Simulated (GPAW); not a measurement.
**MnHg: what the settings do to the optical spectrum**

Aim: to see which settings the spectrum of MnHg depends on, and what each costs.

Method: DFT, RPBE, plane-wave PAW (GPAW data sets), scalar-relativistic, RPA, optical limit, in GPAW 26.7.0.

**1. Starting point**

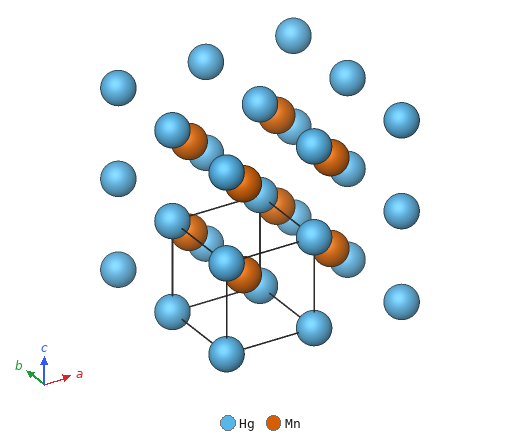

The starting structure, seen from a free direction (mercury blue, manganese orange). 2×2×2 cells are drawn. Some periodic images of atoms are drawn too.

**2. Ground state**

The self-consistent density comes first; it also tells whether there is a gap, which decides the occupations and the need for a Drude term.

This step: DFT, RPBE, plane-wave PAW (GPAW data sets), scalar-relativistic, ground state (GPAW 26.7.0).

gs.py reads:

```python
from ase import Atoms
from ase.dft.bandgap import bandgap
from gpaw import GPAW, PW, FermiDirac

atoms = Atoms(['Hg', 'Mn'],
              cell=[[3.288000000000, 0.000000000000, 0.000000000000],
                    [0.000000000000, 3.288000000000, 0.000000000000],
                    [0.000000000000, 0.000000000000, 3.313000000000]],
              scaled_positions=[[0.000000000000, 0.000000000000, 0.000000000000],
                                [0.500000000000, 0.500000000000, 0.500000000000]],
              pbc=[True, True, True])
atoms.set_initial_magnetic_moments([0.0, 4.0])
atoms.calc = GPAW(mode=PW(500), xc='RPBE', kpts={'size': (7, 7, 7), 'gamma': True},
                  occupations=FermiDirac(0.05), maxiter=150, txt='gs.txt')
print('energy (eV)', atoms.get_potential_energy())
print('Fermi level (eV)', atoms.calc.get_fermi_level())
print('valence electrons', atoms.calc.get_number_of_electrons())
print('gap (eV)', bandgap(atoms.calc, output=None)[0])
print('direct gap (eV)', bandgap(atoms.calc, direct=True, output=None)[0])
print('moments', atoms.get_magnetic_moments().round(3).tolist())
atoms.calc.write('gs.gpw')
```

Command:

```sh
OMP_NUM_THREADS=1 python gs.py
```

Numbers of over 12 decimals in the logs are rounded to 6 here.

Log:

```text
__  _  _
 | _ |_)|_||  |
 |__||  | ||/\| - 26.7.0

Versions:
  Python: 3.12.14
  ASE:    3.29.0
  Numpy:  2.5.5
  Scipy:  1.18.1
  Libxc:  7.0.0

Input parameters:
  mode=PW(ecut=500.0),
  kpts=MonkhorstPack(size=(7, 7, 7), gamma=True),
  maxiter=150,
  occupations=Occupations(name='fermi-dirac', width=0.05, fixmagmom=False),
  xc=XC(name='RPBE')

Diagonalizing LCAO Hamiltonian
Converting LCAO to pw mode
   .-------.
[...]
|         22 |        19.953 |     0.000 |        20.944 |     0.000 |
|        ... |               |           |               |           |
|         24 |        29.663 |     0.000 |        25.406 |     0.000 |

No gap
No difference between direct/indirect transitions

--- standard output ---
energy (eV) -9.084134
Fermi level (eV) 8.791466
valence electrons 33.0
gap (eV) 0.0
direct gap (eV) 0.0
moments [-0.036, 3.746]
[key lines of the parts left out:]
Converged in 11 steps
Free energy:      -9.087113
dipole moment: (-11.485987, -11.485987, -11.573319)  # |e|*Ang
```

Wall time 34 s (1 thread of Arm Neoverse V2, shared host); peak memory 0.17 GiB.

Numbers from this step:

* energy: -9.084 eV
* Fermi energy: 8.791 eV
* electrons: 33
* site moments: -0.036, 3.746 μB

There are states at the Fermi level within the smearing, so the occupations stay smeared and the carriers get a Drude term.

**3. Bands for the response**

The response needs many more empty bands than the density does.

This step: DFT, RPBE, plane-wave PAW (GPAW data sets), scalar-relativistic, bands at fixed density (GPAW 26.7.0).

nscf.py reads:

```python
from ase.dft.bandgap import bandgap
from gpaw import GPAW, FermiDirac

calc = GPAW('gs.gpw').fixed_density(kpts={'size': (12, 12, 12), 'gamma': True}, nbands=43, convergence={'bands': 37},
                                    occupations=FermiDirac(0.05), txt='nscf.txt')
print('gap (eV)', bandgap(calc, output=None)[0])
print('direct gap (eV)', bandgap(calc, direct=True, output=None)[0])
print('top band over the Fermi level (eV)', min(calc.get_eigenvalues(kpt=k)[36] for k in range(len(calc.get_ibz_k_points()))) - calc.get_fermi_level())
calc.write('full.gpw', mode='all')
```

Command:

```sh
OMP_NUM_THREADS=1 python nscf.py
```

Log:

```text
Diagonalizing LCAO Hamiltonian
Converting LCAO to pw mode
convergence criteria:
- Maximum integral of absolute [eigenst]ate change: 4e-08 eV^2 / valence electron
maximum number of iterations: 150

SCF iterations
|iter     |      energy | eigst |  dens |  magmom |
|iter:   1||             | +3.12 |       |  +3.9075|
|iter:   2||             | +1.69 |       |  +3.9075|
|iter:   3||             | +0.72 |       |  +3.9075|
[...]
|iter:  10||             | -5.81 |       |  +3.9075|
|iter:  11||             | -6.72 |       |  +3.9075|
|iter:  12||             | -7.44c|       |  +3.9075|
SCF steps: 12
  __  _  _
 | _ |_)|_||  |
 |__||  | ||/\| - 26.7.0

Versions:
  Python: 3.12.14
  ASE:    3.29.0
  Numpy:  2.5.5
  Scipy:  1.18.1
  Libxc:  7.0.0

Input parameters:
  mode=PW(ecut=500.0),
  convergence={'bands': 37},
  gpts=array([18, 18, 18]),
  kpts=MonkhorstPack(size=(12, 12, 12), gamma=True),
  maxiter=150,
  nbands=43,
  occupations=Occupations(name='fermi-dirac', width=0.05, fixmagmom=False),
  parallel={},
  xc=XC(name='RPBE')

--- standard output ---
gap (eV) 0.0
direct gap (eV) 0.0
top band over the Fermi level (eV) 28.046360
```

Wall time 4.5 min (1 thread); peak memory 0.45 GiB.

**4. Dielectric function, RPA**

Transitions between filled and empty bands, summed over the zone, give the optical response, so mesh, band count and broadening shape it.

The induced potential is part of this response.

This step: DFT, RPBE, plane-wave PAW (GPAW data sets), scalar-relativistic, RPA, optical limit (GPAW 26.7.0).

df.py reads:

```python
from gpaw.response.df import DielectricFunction

df = DielectricFunction('full.gpw', frequencies={'type': 'nonlinear', 'domega0': 0.03, 'omega2': 8},
                        ecut=50,
                        eta=0.05,
                        nbands=37,
                        rate=0.05,
                        txt='df.txt')
for direction in ['x', 'z']:
    df.get_dielectric_function(xc='RPA', direction=direction, filename=f'df_{direction}.csv')
```

Command:

```sh
OMP_NUM_THREADS=1 python df.py
```

Log:

```text
Using integrator: PointIntegrator
NonLinearFrequencyDescriptor(from 0.000 to 116.147 eV, 553 points)
Nonperiodic BCs:  [False False False]
Using integrator: PointIntegrator
NonLinearFrequencyDescriptor(from 0.000 to 116.147 eV, 553 points)
Nonperiodic BCs:  [False False False]
Using integrator: PointIntegrator

Calculating chi0 body with:
    Ground state adapter containing:
    Number of spins: 2
    Number of kpoints: 1728
    Number of irreducible kpoints: 196
    Number of completely occupied states: 13
    Number of partially occupied states: 19

[...]
Integral kind: spectral function wings

Calculating drude chi0 with:
    Number of frequency points:553
    Plasma frequency decay rate: 0.05 eV

    Ground state adapter containing:
    Number of spins: 2
    Number of kpoints: 1728
    Number of irreducible kpoints: 196
    Number of completely occupied states: 13
    Number of partially occupied states: 19

Symmetries of q_c:
    Direct symmetries (Uq -> q): 16
    Indirect symmetries (TUq -> q): 0
In total 16 allowed symmetries.

196 groups of equivalent kpoints. 88.657407% reduction.

Integral kind: intraband
Plasma frequency:
[[7.23-0.j 0.  +0.j 0.  +0.j]
 [0.  +0.j 7.23-0.j 0.  +0.j]
 [0.  +0.j 0.  +0.j 6.78-0.j]]
```

The job ended after 54 s (1 thread; peak memory 0.29 GiB).

The Im ε has structure finer than the step of the table below, so its rows give means over 1 eV, whole bins alone (the curve runs from 0.305 to 19.9 eV). Peaks (eV: height): E ∥ x 2.2: 14.5, 4.6: 19.3.

Sum at mesh points, not converged in k. Table of Im ε by photon energy; means over each step:

| photon energy (eV) | E ∥ x | E ∥ z |
| --- | --- | --- |
| 1 | 22.9 | 22.0 |
| 2 | 10.0 | 9.94 |
| 3 | 10.0 | 9.88 |
| 4 | 11.4 | 11.4 |
| 5 | 9.03 | 8.99 |
| 6 | 4.13 | 4.06 |
| 7 | 2.95 | 2.94 |
| 8 | 2.31 | 2.32 |
| 9 | 1.73 | 1.72 |
| 10 | 1.13 | 1.12 |
| 11 | 0.988 | 0.975 |
| 12 | 0.921 | 0.926 |
| 13 | 0.922 | 0.905 |
| 14 | 0.923 | 0.923 |
| 15 | 0.887 | 0.895 |
| 16 | 0.685 | 0.681 |
| 17 | 0.640 | 0.657 |
| 18 | 0.547 | 0.546 |
| 19 | 0.614 | 0.625 |

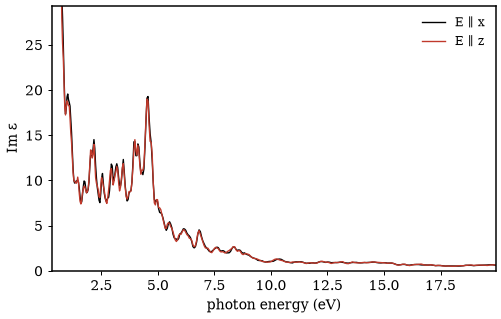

Im ε, plotted against photon energy.

**5. Fewer bands**

Transitions reach only as high as the empty bands summed, and the bands left out also lower the static response.

df.py: that of step 4 with these lines changed.

```diff
@@ -5,6 +5,6 @@
                         eta=0.05,
-                        nbands=37,
+                        nbands=23,
                         rate=0.05,
                         txt='df.txt')
-for direction in ['x', 'z']:
+for direction in ['x']:
     df.get_dielectric_function(xc='RPA', direction=direction, filename=f'df_{direction}.csv')
```

Command:

```sh
OMP_NUM_THREADS=1 python df.py
```

Log:

```text
Using integrator: PointIntegrator
NonLinearFrequencyDescriptor(from 0.000 to 96.040 eV, 537 points)
Nonperiodic BCs:  [False False False]
Using integrator: PointIntegrator
NonLinearFrequencyDescriptor(from 0.000 to 96.040 eV, 537 points)
Nonperiodic BCs:  [False False False]
Using integrator: PointIntegrator

Calculating chi0 body with:
    Ground state adapter containing:
    Number of spins: 2
    Number of kpoints: 1728
    Number of irreducible kpoints: 196
    Number of completely occupied states: 13
    Number of partially occupied states: 19

[...]
Integral kind: spectral function wings

Calculating drude chi0 with:
    Number of frequency points:537
    Plasma frequency decay rate: 0.05 eV

    Ground state adapter containing:
    Number of spins: 2
    Number of kpoints: 1728
    Number of irreducible kpoints: 196
    Number of completely occupied states: 13
    Number of partially occupied states: 19

Symmetries of q_c:
    Direct symmetries (Uq -> q): 16
    Indirect symmetries (TUq -> q): 0
In total 16 allowed symmetries.

196 groups of equivalent kpoints. 88.657407% reduction.

Integral kind: intraband
Plasma frequency:
[[7.23-0.j 0.  +0.j 0.  +0.j]
 [0.  +0.j 7.23-0.j 0.  +0.j]
 [0.  +0.j 0.  +0.j 6.78-0.j]]
```

It took 31 s on 1 thread; peak memory 0.29 GiB.

The runs together. Im ε against photon energy; read off at these points:

| photon energy (eV) | base run | fewer bands |
| --- | --- | --- |
| 1.0 | 19.5 | 19.4 |
| 2.0 | 12.0 | 12.0 |
| 2.2 | 13.7 | 13.7 |
| 3.0 | 10.8 | 10.7 |
| 3.5 | 11.3 | 11.2 |
| 4.0 | 13.6 | 13.5 |
| 4.6 | 17.4 | 17.3 |
| 5.0 | 7.36 | 7.32 |
| 6.0 | 4.14 | 4.08 |
| 7.0 | 3.23 | 3.21 |
| 8.0 | 2.03 | 2.00 |
| 9.0 | 1.76 | 1.77 |
| 10.0 | 1.05 | 1.02 |
| 11.0 | 0.937 | 0.848 |
| 12.0 | 0.881 | - |
| 13.0 | 0.947 | - |
| 14.0 | 0.893 | - |
| 15.0 | 0.908 | - |
| 16.0 | 0.661 | - |
| 17.0 | 0.653 | - |
| 18.0 | 0.540 | - |
| 19.0 | 0.587 | - |

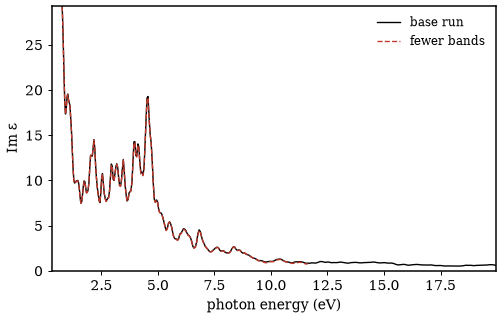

Im ε, plotted against photon energy.

**6. Carrier damping, 0.4 eV**

The Drude term's damping is changed.

df.py: that of step 5 with these lines changed.

```diff
@@ -5,4 +5,4 @@
                         eta=0.05,
-                        nbands=23,
-                        rate=0.05,
+                        nbands=37,
+                        rate=0.4,
                         txt='df.txt')
```

Command:

```sh
OMP_NUM_THREADS=1 python df.py
```

Log:

```text
Using integrator: PointIntegrator
NonLinearFrequencyDescriptor(from 0.000 to 116.147 eV, 553 points)
Nonperiodic BCs:  [False False False]
Using integrator: PointIntegrator
NonLinearFrequencyDescriptor(from 0.000 to 116.147 eV, 553 points)
Nonperiodic BCs:  [False False False]
Using integrator: PointIntegrator

Calculating chi0 body with:
    Ground state adapter containing:
    Number of spins: 2
    Number of kpoints: 1728
    Number of irreducible kpoints: 196
    Number of completely occupied states: 13
    Number of partially occupied states: 19

[...]
Integral kind: spectral function wings

Calculating drude chi0 with:
    Number of frequency points:553
    Plasma frequency decay rate: 0.4 eV

    Ground state adapter containing:
    Number of spins: 2
    Number of kpoints: 1728
    Number of irreducible kpoints: 196
    Number of completely occupied states: 13
    Number of partially occupied states: 19

Symmetries of q_c:
    Direct symmetries (Uq -> q): 16
    Indirect symmetries (TUq -> q): 0
In total 16 allowed symmetries.

196 groups of equivalent kpoints. 88.657407% reduction.

Integral kind: intraband
Plasma frequency:
[[7.23-0.j 0.  +0.j 0.  +0.j]
 [0.  +0.j 7.23-0.j 0.  +0.j]
 [0.  +0.j 0.  +0.j 6.78-0.j]]
```

The job ended after 54 s (1 thread; peak memory 0.29 GiB).

The runs together. Table of Im ε by photon energy; read off at these points:

| photon energy (eV) | base run | carrier damping, 0.4 eV |
| --- | --- | --- |
| 1.0 | 19.5 | - |
| 2.0 | 12.0 | 16.2 |
| 2.2 | 13.7 | 16.9 |
| 3.0 | 10.8 | 12.1 |
| 3.5 | 11.3 | 12.1 |
| 4.0 | 13.6 | 14.1 |
| 4.6 | 17.4 | 17.7 |
| 5.0 | 7.36 | 7.64 |
| 6.0 | 4.14 | 4.31 |
| 7.0 | 3.23 | 3.33 |
| 8.0 | 2.03 | 2.10 |
| 9.0 | 1.76 | 1.81 |
| 10.0 | 1.05 | 1.09 |
| 11.0 | 0.937 | 0.964 |
| 12.0 | 0.881 | 0.903 |
| 13.0 | 0.947 | 0.963 |
| 14.0 | 0.893 | 0.906 |
| 15.0 | 0.908 | 0.919 |
| 16.0 | 0.661 | 0.670 |
| 17.0 | 0.653 | 0.661 |
| 18.0 | 0.540 | 0.546 |
| 19.0 | 0.587 | 0.592 |

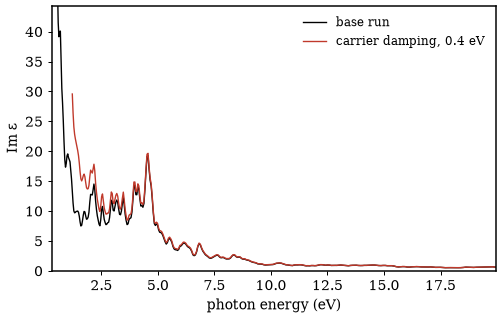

Im ε, plotted against photon energy.

**7. Tetrahedron sum**

Tetrahedron integration interpolates energies linearly between mesh points.

df.py: that of step 6 with these lines changed.

```diff
@@ -6,3 +6,4 @@
                         nbands=37,
-                        rate=0.4,
+                        integrationmode='tetrahedron integration',
+                        rate=0.05,
                         txt='df.txt')
```

Command:

```sh
OMP_NUM_THREADS=1 python df.py
```

Log:

```text
Using integrator: TetrahedronIntegrator
NonLinearFrequencyDescriptor(from 0.000 to 116.147 eV, 553 points)
Nonperiodic BCs:  [False False False]
Using integrator: TetrahedronIntegrator
NonLinearFrequencyDescriptor(from 0.000 to 116.147 eV, 553 points)
Nonperiodic BCs:  [False False False]
Using integrator: TetrahedronIntegrator

Calculating chi0 body with:
    Ground state adapter containing:
    Number of spins: 2
    Number of kpoints: 1728
    Number of irreducible kpoints: 196
    Number of completely occupied states: 13
    Number of partially occupied states: 19

[...]
In total 16 allowed symmetries.

196 groups of equivalent kpoints. 88.657407% reduction.

Calculating drude chi0 with:
    Number of frequency points:553
    Plasma frequency decay rate: 0.05 eV

    Ground state adapter containing:
    Number of spins: 2
    Number of kpoints: 1728
    Number of irreducible kpoints: 196
    Number of completely occupied states: 13
    Number of partially occupied states: 19

Symmetries of q_c:
    Direct symmetries (Uq -> q): 16
    Indirect symmetries (TUq -> q): 0
In total 16 allowed symmetries.

196 groups of equivalent kpoints. 88.657407% reduction.

Plasma frequency:
[[6.42+0.j 0.  +0.j 0.  +0.j]
 [0.  +0.j 6.42+0.j 0.  +0.j]
 [0.  +0.j 0.  +0.j 6.41+0.j]]
```

Run time: 66 s. Hardware: 1 thread; peak memory 0.29 GiB.

The tetrahedron sum gives smoother curves; where it departs from the point sum, at least one of the two isn't converged on this mesh.

The Im ε has structure finer than the step of the table below, so its rows give means over 1 eV, whole bins alone (the curve runs from 0.305 to 19.9 eV). Peaks (eV: height): base run 2.2: 14.5, 4.6: 19.3; tetrahedron sum 4.6: 16.7.

The runs together. The Im ε by photon energy; means over each step:

| photon energy (eV) | base run | tetrahedron sum |
| --- | --- | --- |
| 1 | 22.9 | 29.4 |
| 2 | 10.0 | 11.0 |
| 3 | 10.0 | 10.2 |
| 4 | 11.4 | 10.9 |
| 5 | 9.03 | 9.80 |
| 6 | 4.13 | 4.26 |
| 7 | 2.95 | 3.13 |
| 8 | 2.31 | 2.42 |
| 9 | 1.73 | 1.74 |
| 10 | 1.13 | 1.14 |
| 11 | 0.988 | 1.02 |
| 12 | 0.921 | 0.956 |
| 13 | 0.922 | 0.923 |
| 14 | 0.923 | 0.933 |
| 15 | 0.887 | 0.869 |
| 16 | 0.685 | 0.708 |
| 17 | 0.640 | 0.616 |
| 18 | 0.547 | 0.580 |
| 19 | 0.614 | 0.615 |

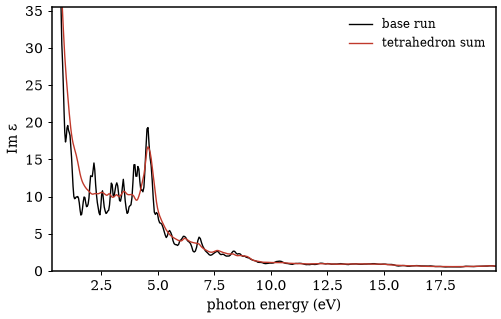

Im ε, plotted against photon energy.

**8. Local-field cutoff, 20 eV**

The size of the dielectric matrix is changed.

df.py reads:

```python
from gpaw.response.df import DielectricFunction

df = DielectricFunction('full.gpw', frequencies={'type': 'nonlinear', 'domega0': 0.03, 'omega2': 8},
                        ecut=20,
                        eta=0.05,
                        nbands=37,
                        rate=0.05,
                        txt='df.txt')
for direction in ['z']:
    df.get_dielectric_function(xc='RPA', direction=direction, filename=f'df_{direction}.csv')
```

Command:

```sh
OMP_NUM_THREADS=1 python df.py
```

Log:

```text
Using integrator: PointIntegrator
NonLinearFrequencyDescriptor(from 0.000 to 116.147 eV, 553 points)
Nonperiodic BCs:  [False False False]
Using integrator: PointIntegrator
NonLinearFrequencyDescriptor(from 0.000 to 116.147 eV, 553 points)
Nonperiodic BCs:  [False False False]
Using integrator: PointIntegrator

Calculating chi0 body with:
    Ground state adapter containing:
    Number of spins: 2
    Number of kpoints: 1728
    Number of irreducible kpoints: 196
    Number of completely occupied states: 13
    Number of partially occupied states: 19

[...]
Integral kind: spectral function wings

Calculating drude chi0 with:
    Number of frequency points:553
    Plasma frequency decay rate: 0.05 eV

    Ground state adapter containing:
    Number of spins: 2
    Number of kpoints: 1728
    Number of irreducible kpoints: 196
    Number of completely occupied states: 13
    Number of partially occupied states: 19

Symmetries of q_c:
    Direct symmetries (Uq -> q): 16
    Indirect symmetries (TUq -> q): 0
In total 16 allowed symmetries.

196 groups of equivalent kpoints. 88.657407% reduction.

Integral kind: intraband
Plasma frequency:
[[7.23-0.j 0.  +0.j 0.  +0.j]
 [0.  +0.j 7.23-0.j 0.  +0.j]
 [0.  +0.j 0.  +0.j 6.78-0.j]]
```

The job ended after 56 s (1 thread; peak memory 0.27 GiB).

The local-field cutoff is low, so local fields may not be converged.

(Continued in part 2 of 2.)

[Machine, clock and banner lines and Python warnings are left out of the logs.]

[Logs are printed without paths, hosts, clocks, repeated set-up lines and the standing remarks that a program may print on its own settings, such as how far it seeks lower states.]

[Hosts, paths, dates, database ids (printed as entryN), source tags and the programs' standing remarks are cut or masked in the printed files.]
